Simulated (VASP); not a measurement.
# Electronic density of states of InSe

InSe in the hexagonal space group P6₃/mmc, with a = 4.021 Å and c = 18.911 Å. Calculated in VASP with the AM05 functional (10 × 10 × 2 k-points). The cell was relaxed with AM05. Without dispersion forces it leaves the layers too far apart. Zero is the top of the valence band.

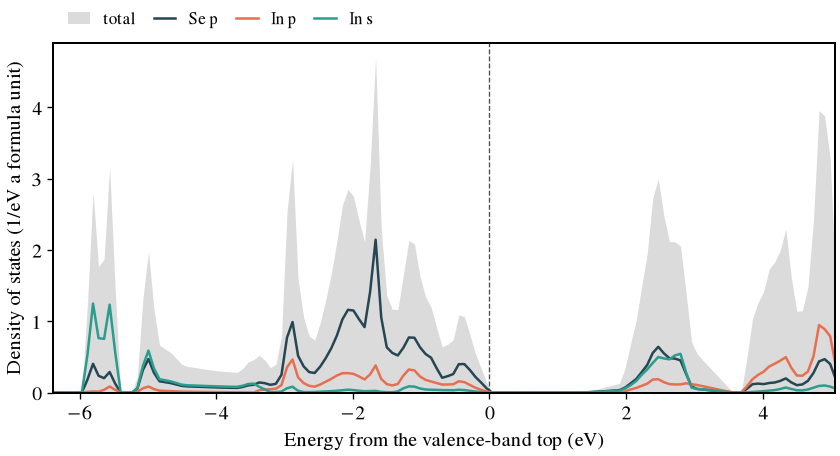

A gap of 1.06 eV parts the filled from the empty states on this mesh. From about −5.2 eV up to zero the filled states follow one another without a break and hold 6 electrons a formula unit; taken together they are mainly Se p (about 35 %). Below them, between −5.9 and −5.5 eV, lie states for 1 electron: mainly In s (about 40 %). The run's other 12 electrons a formula unit lie deeper. Gaps from AM05 tend to be too small. Just above the gap the states are so sparse that the curve seems empty up to about 1.5 eV. Shares are parts of the total, and like the curves by orbital they count only what lies inside spheres round the atoms. Spin–orbit coupling is left out; with In in the crystal it would split and shift some of these bands, gaps included. The structure is taken as given: this run doesn't tell whether it is the form that the compound takes at room conditions.

The run (VASP, SCF and DOS, AM05, InSe, 8 atoms, k-mesh 10×10×2, cutoff 400 eV) took 45 s on 4 MPI ranks of Intel Xeon 6975P-C (Granite Rapids), shared host.
